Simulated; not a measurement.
# Heat capacity of Hf from its phonons

Hafnium (Hf, space group P6₃/mmc, No. 194), with a = 3.204 Å and c = 5.073 Å. The phonons behind the curve were computed with PBE by linear response on a 3 × 3 × 2 mesh of wavevectors (a plane-wave cutoff of 680 eV and 15 × 15 × 8 k-points).

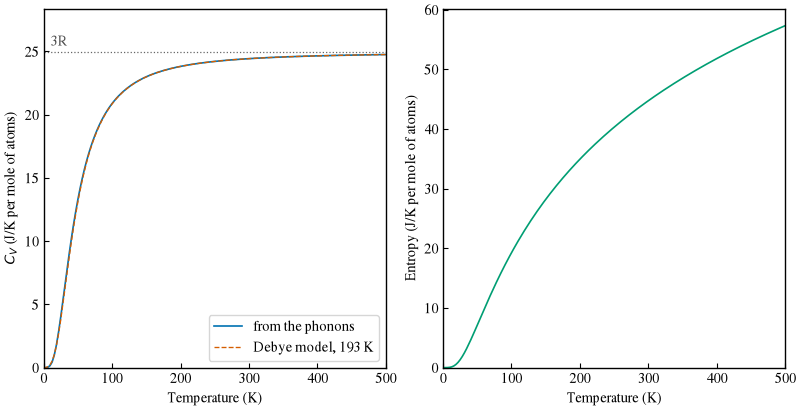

At 300 K the heat capacity is 24.4 J/K per mole of atoms, 98 % of the classical 3R = 24.9. It passes half of the classical value at 47 K. The highest phonon frequency is 151 cm⁻¹, which corresponds to 217 K: far below that temperature the stiffest modes are hardly excited. The dashed line is a Debye model with 193 K, taken from the second moment of the spectrum. It departs most near 34 K, where it is 0.3 J/K lower than the sum over the computed modes. The vibrational entropy at 300 K is 44.7 J/K per mole of atoms. The calculation is harmonic and at constant volume, so a measured heat capacity at constant pressure lies somewhat higher at high temperature.

Measured cost: 3.9 min on 16 threads of Arm Neoverse V1, shared host (DFPT phonons and electron-phonon coupling, PBE, Hf, 2 atoms, k-mesh 15×15×8, cutoff 680.3 eV, q-mesh 3×3×2).
